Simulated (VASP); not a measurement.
# Bands of Mg₂Si along high-symmetry lines

Mg₂Si in the cubic space group Fm3̄m, a = 6.350 Å. These bands were computed with LDA in VASP (a plane-wave cutoff of 350 eV and 8 × 8 × 8 k-points). Dots are the computed points. Zero is the top of the valence band.

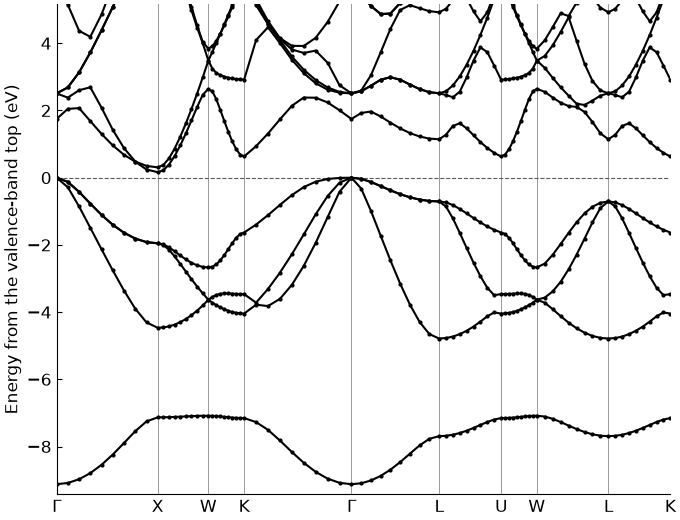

## Read from the plot

1. Where on the path does the valence band peak?
2. Where is the bottom of the conduction band?
3. Is the gap on this path direct, and how large is it?

## Answers

1. At Γ.
2. At X.
3. Indirect, 0.16 eV; the smallest vertical gap is 1.75 eV.

LDA as a rule gives too small a gap, so the measured one is probably larger.

The run (VASP, SCF and bands, LDA, Mg2Si, 3 atoms, k-mesh 8×8×8, cutoff 350 eV) took 10 s on 4 MPI ranks of Intel Xeon Platinum 8375C at 2.90GHz (Ice Lake), shared host.
